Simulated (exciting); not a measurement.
# KF (Carobbiite): the F K edge from the Bethe–Salpeter equation

How far do the exchange and direct terms reshape the F K edge of KF (Carobbiite)? The measurement to meet: F K-edge XANES, fluorescence yield on KF powder, reported in Investigation of per- and polyfluoroalkyl substances (PFAS) in soils and sewage sludges by fluorine K-edge XANES spectroscopy and combustion ion chromatography (pmc:8989862, 2021), with first feature at 686.8 eV, second feature at 691.7 eV and fourth feature at 698.3 eV.

Main program and level: exciting sodium; X-ray absorption, core-level Bethe-Salpeter equation, exchange and statically screened direct term, Tamm-Dancoff, all-electron LAPW+lo PBEsol.

### Step 1. The structure

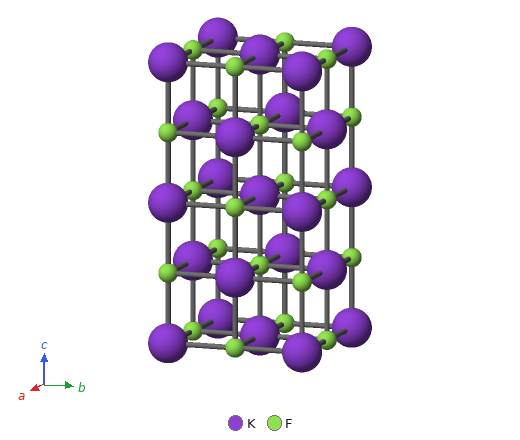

The cell as given, slightly off an axis (potassium purple, fluorine green). 1×1×2 cells are drawn. This picture shows the conventional cell, with its axes. Some periodic images of atoms are drawn too.

As a file:

```
K F
1.0
     0.00000    2.67185    2.67185
     2.67185    0.00000    2.67185
     2.67185    2.67185    0.00000
K F
1 1
Direct
  0.00000 0.00000 0.00000
  0.50000 0.50000 0.50000
```

Differences between curves are given as r.m.s. difference over r.m.s. height.

### Step 2. Ground state

The species files are the program's own, with muffin-tin radii set in the input.

input.xml reads:

```
<input>
  <title>KF</title>
  <structure speciespath="." autormt="false" epslat="1.0e-5">
    <crystal>
      <basevect>0.0000000000 5.0490647452 5.0490647452</basevect>
      <basevect>5.0490647452 0.0000000000 5.0490647452</basevect>
      <basevect>5.0490647452 5.0490647452 0.0000000000</basevect>
    </crystal>
    <species speciesfile="K.xml" rmt="2.464">
      <atom coord="0.0000000000 0.0000000000 0.0000000000"/>
    </species>
    <species speciesfile="F.xml" rmt="2.300">
      <atom coord="0.5000000000 0.5000000000 0.5000000000"/>
    </species>
  </structure>
  <groundstate do="fromscratch" xctype="GGA_PBE_SOL" ngridk="5 5 5" rgkmax="7" gmaxvr="14" nempty="8" swidth="0.001" maxscl="100" epsengy="1e-5"/>
</input>
```

The run is started by

```bash
$ OMP_NUM_THREADS=1 mpirun -n 4 exciting
```

Numbers of over 12 decimals in the logs are rounded to 6 here.

The log of the run:

```text
EXCITING SODIUM started
********************************************************************************
* Ground-state run starting from atomic densities                              *
********************************************************************************
+ Starting initialization                                                      +
[... lattice and species ...]
 Spin treatment                             :    spin-unpolarised
 Number of Bravais lattice symmetries       :      48
[...]
+ Self-consistent loop stopped                                                 +
 STATE.OUT is written
********************************************************************************
* Groundstate module stopped                                                   *
********************************************************************************
 Total time spent (seconds)                 :        10.10
- CAUTION! Warnings have been written in file WARNING.OUT !                    -
| EXCITING SODIUM stopped                                                      =
[key lines of the parts left out:]
Total energy                               :      -701.04624828
Fermi energy                               :         0.03137633
```

Wall time 12 s (4 MPI ranks of Arm Neoverse V1, shared host).

The warnings file holds hints only, no warning.

The mesh shows a gap of 6.06 eV. Core levels (Dirac, from the valence top):

```csv
atom,level,energy (eV)
K,1s1/2,-3507.3
K,2s1/2,-343.3
K,2p1/2,-272.3
K,2p3/2,-269.4
F,1s1/2,-648.4
```

### Step 3. A richer basis for the empty states

Each species file gets more local orbitals, built from u and its energy derivative at 0.15 Ha and u at 0.9 Ha.

input.xml is that of step 2.

SPECIES.xml, added lines reads:

```
<lo l="L">  <!-- L = 0, 1, 2 -->
  <wf matchingOrder="0" trialEnergy="0.1500" searchE="false"/>
  <wf matchingOrder="1" trialEnergy="0.1500" searchE="false"/>
  <wf matchingOrder="0" trialEnergy="0.9000" searchE="false"/>
</lo>
```

The run is started by

```bash
$ OMP_NUM_THREADS=1 mpirun -n 4 exciting
```

The log of the run:

```text
EXCITING SODIUM started
********************************************************************************
* Ground-state run starting from atomic densities                              *
********************************************************************************
+ Starting initialization                                                      +
[... lattice and species ...]
 Spin treatment                             :    spin-unpolarised
 Number of Bravais lattice symmetries       :      48
[...]
+ Self-consistent loop stopped                                                 +
 STATE.OUT is written
********************************************************************************
* Groundstate module stopped                                                   *
********************************************************************************
 Total time spent (seconds)                 :        10.43
- CAUTION! Warnings have been written in file WARNING.OUT !                    -
| EXCITING SODIUM stopped                                                      =
[key lines of the parts left out:]
Total energy                               :      -701.04688985
Fermi energy                               :         0.03145435
```

The job ended after 12 s (4 MPI ranks).

Against the first ground state the total energy moves by -9 meV an atom and the gap by -0.01 eV.

### Step 4. Screening, kernels and BSE for F atom 2

The absorber has 6 K at 2.67 Å (octahedral, site symmetry m-3m).

Edit input.xml of step 3 so:

```diff
@@ -15,3 +15,20 @@
   </structure>
-  <groundstate do="fromscratch" xctype="GGA_PBE_SOL" ngridk="5 5 5" rgkmax="7" gmaxvr="14" nempty="8" swidth="0.001" maxscl="100" epsengy="1e-5"/>
+  <groundstate do="skip" xctype="GGA_PBE_SOL" ngridk="5 5 5" rgkmax="7" gmaxvr="14" nempty="8" swidth="0.001" maxscl="100" epsengy="1e-5"/>
+  <xs xstype="BSE" ngridk="5 5 5" ngridq="5 5 5" vkloff="0.097 0.273 0.493" rgkmax="7" nempty="25" gqmax="3" lmaxapwwf="5" lmaxemat="2" broad="0.01654" tevout="true">
+    <energywindow intv="23.609 25.226" points="439"/>
+    <screening screentype="full" nempty="42"/>
+    <BSE xas="true" xasspecies="2" xasatom="1" xasedge="K" bsetype="singlet" nstlxas="1 21"/>
+    <qpointset>
+      <qpoint>0 0 0</qpoint>
+    </qpointset>
+    <plan>
+      <doonly task="xsgeneigvec"/>
+      <doonly task="writepmatxs"/>
+      <doonly task="scrgeneigvec"/>
+      <doonly task="scrwritepmat"/>
+      <doonly task="screen"/>
+      <doonly task="scrcoulint"/>
+      <doonly task="exccoulint"/>
+    </plan>
+  </xs>
 </input>
```

input.xml for the last start (plan only) reads:

```
  <plan>
    <doonly task="bse"/>
  </plan>
```

The run is started by

```bash
$ OMP_NUM_THREADS=1 mpirun -n 4 exciting
$ OMP_NUM_THREADS=4 exciting
```

The log of the run:

```text
| EXCITING SODIUM started for task xsgeneigvec ( 301)                          =
One-shot GS runs for BSE calculations
One-shot GS runs for k+qmt/2 grids
Info(xsgeneigvec): Generating eigenvectors for Q-point      1
Info(xsgeneigvec): Generation of eigenvectors finished
| EXCITING SODIUM started for task writepmatxs ( 320)                          =
Info(writepmatxs): Momentum matrix elements finished
| EXCITING SODIUM started for task scrgeneigvec ( 401)                         =
One-shot GS runs for BSE calculations
One-shot GS runs for k+qmt/2 grids
[...]
Info(setup_bse_block): Setting up RR part of hamiltonian
Info(setup_bse_block): Singlet spin state
Info(bse): Diagonalizing RR Hamiltonian (TDA)
Info(bse): Invoking Lapack routine ZHEEVR
      5250 eigen solutions found in the interval:
         i1=       1 i2=    5250
Info(bse): Writing excition energies and oscillator strengths to text file.
Info(makespectrum_dist): Making spectrum using formula for coupling with time reversed AR basis.
Info(makespectrum_dist): Using formalism for vanishing momentum transfer.
Info(writederived): Writing quantities derived from the macroscopic dielectric function.
Info(bselauncher): Spectrum finished for iqmt=  1
Info(bselauncher): All done for BSE type singlet
```

Elapsed: 11 min, on 4 MPI ranks.

Wall time by task: xsgeneigvec 3.3 s, writepmatxs 5.3 s, scrgeneigvec 2.3 s, scrwritepmat 1.6 s, screen 51 s, scrcoulint 4.8 min, exccoulint 4.4 min, bse 67 s.

The F K spectrum of F atom 2 (energy from the Kohn–Sham onset, core level to the lowest empty state found on the meshes used, 654.44 eV; the ground-state mesh sets it, and the shifted mesh has its lowest transition 0.21 eV above it; Im ε scaled to the maximum of the singlet run; cut below the end of the band set):

```csv
E (eV),Im ε
-4.0,0.03
-3.0,0.05
-2.0,0.12
-1.0,0.65
0.0,0.68
1.0,0.26
2.0,0.18
3.0,0.38
4.0,0.23
5.0,0.21
6.0,0.14
7.0,0.18
8.0,0.10
9.0,0.11
10.0,0.13
11.0,0.10
12.0,0.08
13.0,0.15
14.0,0.24
15.0,0.26
16.0,0.29
17.0,0.20
18.0,0.11
19.0,0.09
20.0,0.07
21.0,0.07
22.0,0.08
23.0,0.10
24.0,0.12
```

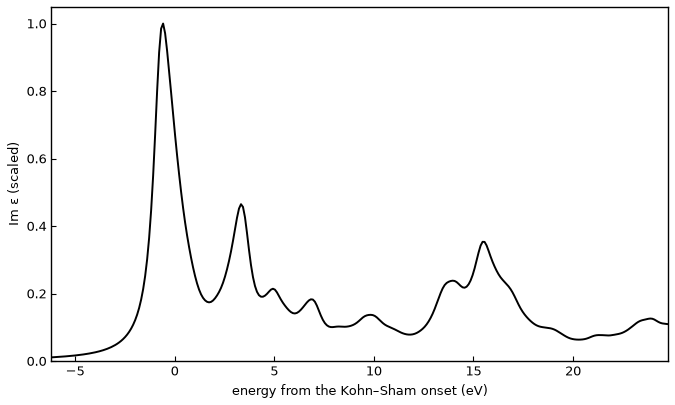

The F K edge of F atom 2.

Maxima (height): -0.6 eV (1.00), 3.3 eV (0.46), 4.9 eV (0.21), 6.8 eV (0.18), 14.0 eV (0.24) and 15.5 eV (0.35).

The Hamiltonian has 5250 rows. The lowest groups of eigenvalues and the brightest ones, on the scale above (the program counts from the shifted mesh's onset, 0.21 eV higher). Core spinors bring spin-forbidden partners, so dark means forbidden by spin or by symmetry, and the shifted mesh splits states that symmetry would keep together:

```csv
energy (eV),states within 10 meV,relative strength
-1.872,2,dark
-0.803,1,dark
-0.792,1,0.50
-0.715,1,dark
-0.696,2,0.88
-0.672,1,1.00
-0.478,1,0.53
-0.292,2,0.41
-0.124,2,0.31
3.474,4,0.20
```

### Step 5. Independent particles

Edit input.xml of step 4 so:

```diff
@@ -19,3 +19,3 @@
     <screening screentype="full" nempty="42"/>
-    <BSE xas="true" xasspecies="2" xasatom="1" xasedge="K" bsetype="singlet" nstlxas="1 21"/>
+    <BSE xas="true" xasspecies="2" xasatom="1" xasedge="K" bsetype="IP" nstlxas="1 21"/>
     <qpointset>
@@ -24,9 +24,3 @@
     <plan>
-      <doonly task="xsgeneigvec"/>
-      <doonly task="writepmatxs"/>
-      <doonly task="scrgeneigvec"/>
-      <doonly task="scrwritepmat"/>
-      <doonly task="screen"/>
-      <doonly task="scrcoulint"/>
-      <doonly task="exccoulint"/>
+      <doonly task="bse"/>
     </plan>
```

The run is started by

```bash
$ OMP_NUM_THREADS=4 exciting
```

The log of the run:

```text
| EXCITING SODIUM started for task bse ( 445)                                  =
Info(bselauncher): Init time:    0.401320
Info(bselauncher): Setting up and diagonalizing BSE Hamiltonian.
Info(bselauncher): Using momentum transfer vectors from list :   1 to  1
Info(bselauncher): Distributing qmt-points over   1 processes.
Info(bselauncher): BSE type: IP
Info(bselauncher): Momentum transfer list index: iqmt=  1
Info(bselauncher): Momentum transfer: vqmtl=   0.000   0.000   0.000
Info(bse): Inspecting occupations...
Info(setranges_modxs): Number of non-reduced k-points:      125
[...]
highest unoccupied state:  29
  Opening gap with a scissor of:      0.000/H      0.000/eV
Info(select_transitions): Number of participating transitions:    5250
Info(bse): Selecting transitions...
Info(bse):bsegap (eV):   654.654539
Info(bse): IP requested, nothing much to do
Info(bse): Writing excition energies and oscillator strengths to text file.
Info(makespectrum_dist): Making spectrum using formula for coupling with time reversed AR basis.
Info(makespectrum_dist): Using formalism for vanishing momentum transfer.
Info(writederived): Writing quantities derived from the macroscopic dielectric function.
Info(bselauncher): Spectrum finished for iqmt=  1
Info(bselauncher): All done for BSE type IP
```

The job ended after 1.5 s (4 threads).

Maxima (height): 3.1 eV (0.36), 5.7 eV (0.33), 7.2 eV (0.35), 11.8 eV (0.19) and 19.0 eV (0.43); 1 lower ones aren't listed. The spectrum differs from the singlet run by 88 % r.m.s. Moving the earlier curve by +3.7 eV leaves 49 %. The highest maximum lies at 19.0 eV (0.43), against -0.6 eV (1.00).

### Step 6. Exchange alone

Edit input.xml of step 5 so:

```diff
@@ -19,3 +19,3 @@
     <screening screentype="full" nempty="42"/>
-    <BSE xas="true" xasspecies="2" xasatom="1" xasedge="K" bsetype="IP" nstlxas="1 21"/>
+    <BSE xas="true" xasspecies="2" xasatom="1" xasedge="K" bsetype="RPA" nstlxas="1 21"/>
     <qpointset>
```

The run is started by

```bash
$ OMP_NUM_THREADS=4 exciting
```

The log of the run:

```text
| EXCITING SODIUM started for task bse ( 445)                                  =
Info(bselauncher): Init time:    0.402241
Info(bselauncher): Setting up and diagonalizing BSE Hamiltonian.
Info(bselauncher): Using momentum transfer vectors from list :   1 to  1
Info(bselauncher): Distributing qmt-points over   1 processes.
Info(bselauncher): BSE type: RPA
Info(bselauncher): Momentum transfer list index: iqmt=  1
Info(bselauncher): Momentum transfer: vqmtl=   0.000   0.000   0.000
Info(bse): Inspecting occupations...
Info(setranges_modxs): Number of non-reduced k-points:      125
[...]
Info(setup_bse_block): Setting up RR part of hamiltonian
Info(setup_bse_block): Using RPA approximation
Info(bse): Diagonalizing RR Hamiltonian (TDA)
Info(bse): Invoking Lapack routine ZHEEVR
      5250 eigen solutions found in the interval:
         i1=       1 i2=    5250
Info(bse): Writing excition energies and oscillator strengths to text file.
Info(makespectrum_dist): Making spectrum using formula for coupling with time reversed AR basis.
Info(makespectrum_dist): Using formalism for vanishing momentum transfer.
Info(writederived): Writing quantities derived from the macroscopic dielectric function.
Info(bselauncher): Spectrum finished for iqmt=  1
Info(bselauncher): All done for BSE type RPA
```

Run time: 68 s. Hardware: 4 threads.

Maxima (height): 3.1 eV (0.35), 5.8 eV (0.33), 7.2 eV (0.35), 11.8 eV (0.19) and 19.0 eV (0.43); 1 lower ones aren't listed. Against the independent-particle run the r.m.s. difference is 1 %.

### Step 7. Direct term alone

Edit input.xml of step 6 so:

```diff
@@ -19,3 +19,3 @@
     <screening screentype="full" nempty="42"/>
-    <BSE xas="true" xasspecies="2" xasatom="1" xasedge="K" bsetype="RPA" nstlxas="1 21"/>
+    <BSE xas="true" xasspecies="2" xasatom="1" xasedge="K" bsetype="triplet" nstlxas="1 21"/>
     <qpointset>
```

The run is started by

```bash
$ OMP_NUM_THREADS=4 exciting
```

The log of the run:

```text
| EXCITING SODIUM started for task bse ( 445)                                  =
Info(bselauncher): Init time:    0.401132
Info(bselauncher): Setting up and diagonalizing BSE Hamiltonian.
Info(bselauncher): Using momentum transfer vectors from list :   1 to  1
Info(bselauncher): Distributing qmt-points over   1 processes.
Info(bselauncher): BSE type: triplet
Info(bselauncher): Momentum transfer list index: iqmt=  1
Info(bselauncher): Momentum transfer: vqmtl=   0.000   0.000   0.000
Info(bse): Inspecting occupations...
[...]
Info(setup_bse_block): Setting up RR part of hamiltonian
Info(setup_bse_block): Triplet spin state
Info(bse): Diagonalizing RR Hamiltonian (TDA)
Info(bse): Invoking Lapack routine ZHEEVR
      5250 eigen solutions found in the interval:
         i1=       1 i2=    5250
Info(bse): Writing excition energies and oscillator strengths to text file.
Info(makespectrum_dist): Making spectrum using formula for coupling with time reversed AR basis.
Info(makespectrum_dist): Using formalism for vanishing momentum transfer.
Info(writederived): Writing quantities derived from the macroscopic dielectric function.
Info(bselauncher): Spectrum finished for iqmt=  1
Info(bselauncher): All done for BSE type triplet
```

Wall time 66 s (4 threads).

Maxima (height): -0.7 eV (1.03), 3.3 eV (0.46), 4.9 eV (0.21), 14.0 eV (0.24) and 15.5 eV (0.35); 1 lower ones aren't listed. The spectrum differs from the singlet run by 3 % r.m.s.

### Step 8. Local-field cutoff

Changed against the first singlet run: cutoff of the screened term (bohr⁻¹) from 3 to 4.

Edit input.xml of step 7 so:

```diff
@@ -16,6 +16,6 @@
   <groundstate do="skip" xctype="GGA_PBE_SOL" ngridk="5 5 5" rgkmax="7" gmaxvr="14" nempty="8" swidth="0.001" maxscl="100" epsengy="1e-5"/>
-  <xs xstype="BSE" ngridk="5 5 5" ngridq="5 5 5" vkloff="0.097 0.273 0.493" rgkmax="7" nempty="25" gqmax="3" lmaxapwwf="5" lmaxemat="2" broad="0.01654" tevout="true">
+  <xs xstype="BSE" ngridk="5 5 5" ngridq="5 5 5" vkloff="0.097 0.273 0.493" rgkmax="7" nempty="25" gqmax="4" lmaxapwwf="5" lmaxemat="2" broad="0.01654" tevout="true">
     <energywindow intv="23.609 25.226" points="439"/>
     <screening screentype="full" nempty="42"/>
-    <BSE xas="true" xasspecies="2" xasatom="1" xasedge="K" bsetype="triplet" nstlxas="1 21"/>
+    <BSE xas="true" xasspecies="2" xasatom="1" xasedge="K" bsetype="singlet" nstlxas="1 21"/>
     <qpointset>
@@ -24,3 +24,5 @@
     <plan>
-      <doonly task="bse"/>
+      <doonly task="xsgeneigvec"/>
+      <doonly task="screen"/>
+      <doonly task="scrcoulint"/>
     </plan>
```

input.xml for the exchange start (cutoff and plan only) reads:

```
  gqmax="3"
  <plan>
    <doonly task="exccoulint"/>
  </plan>
```

input.xml for the last start (plan only) reads:

```
  <plan>
    <doonly task="bse"/>
  </plan>
```

The run is started by

```bash
$ OMP_NUM_THREADS=1 mpirun -n 4 exciting
$ OMP_NUM_THREADS=1 mpirun -n 4 exciting
$ OMP_NUM_THREADS=4 exciting
```

The log of the run:

```text
| EXCITING SODIUM started for task xsgeneigvec ( 301)                          =
One-shot GS runs for BSE calculations
One-shot GS runs for k+qmt/2 grids
Info(xsgeneigvec): Generating eigenvectors for Q-point      1
Info(xsgeneigvec): Generation of eigenvectors finished
| EXCITING SODIUM started for task screen ( 430)                               =
Info(screenlauncher): Calculating screening for unshifted q-grid.
Info(screenlauncher): Number of q points:      10
Info(screenlauncher): lowest (partially)  unoccupied state:      9
[...]
Info(setup_bse_block): Setting up RR part of hamiltonian
Info(setup_bse_block): Singlet spin state
Info(bse): Diagonalizing RR Hamiltonian (TDA)
Info(bse): Invoking Lapack routine ZHEEVR
      5250 eigen solutions found in the interval:
         i1=       1 i2=    5250
Info(bse): Writing excition energies and oscillator strengths to text file.
Info(makespectrum_dist): Making spectrum using formula for coupling with time reversed AR basis.
Info(makespectrum_dist): Using formalism for vanishing momentum transfer.
Info(writederived): Writing quantities derived from the macroscopic dielectric function.
Info(bselauncher): Spectrum finished for iqmt=  1
Info(bselauncher): All done for BSE type singlet
```

Elapsed: 16 min, on 4 MPI ranks.

The spectrum differs from the singlet run by 8 % r.m.s. The highest maximum lies at -0.7 eV (1.08), against -0.6 eV (1.00). The kernels miss the short-range part of the Coulomb interaction, its components above their cutoff.

```csv
E (eV),first run,this run
-4.0,0.03,0.03
-3.0,0.05,0.05
-2.0,0.12,0.14
-1.0,0.65,0.77
0.0,0.68,0.66
1.0,0.26,0.25
2.0,0.18,0.19
3.0,0.38,0.40
4.0,0.23,0.22
5.0,0.21,0.21
6.0,0.14,0.14
7.0,0.18,0.18
8.0,0.10,0.10
9.0,0.11,0.11
10.0,0.13,0.13
11.0,0.10,0.09
12.0,0.08,0.08
13.0,0.15,0.16
14.0,0.24,0.24
15.0,0.26,0.27
16.0,0.29,0.27
17.0,0.20,0.18
18.0,0.11,0.10
19.0,0.09,0.09
20.0,0.07,0.06
21.0,0.07,0.07
22.0,0.08,0.07
23.0,0.10,0.10
24.0,0.12,0.12
```

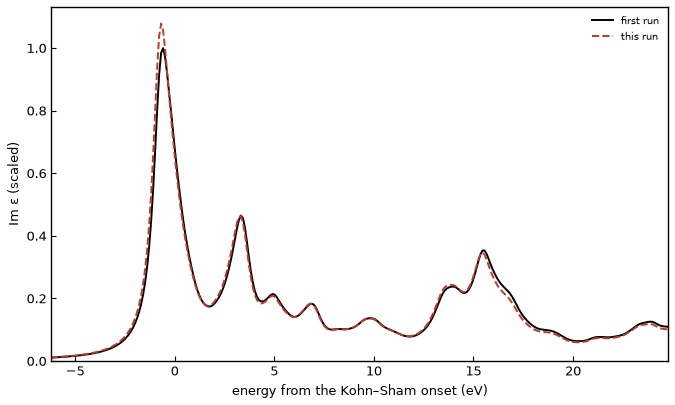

This run beside the first singlet run.

[end of part 1 of 2]

[Banner, clock and machine lines of the logs are left out without a mark of their own.]

[Logs are printed without paths, hosts, clocks, repeated set-up lines and the standing remarks that a program may print on its own settings, such as how far it seeks lower states.]

[Hosts, paths, dates, database ids (printed as entryN), source tags and the programs' standing remarks are cut or masked in the printed files.]
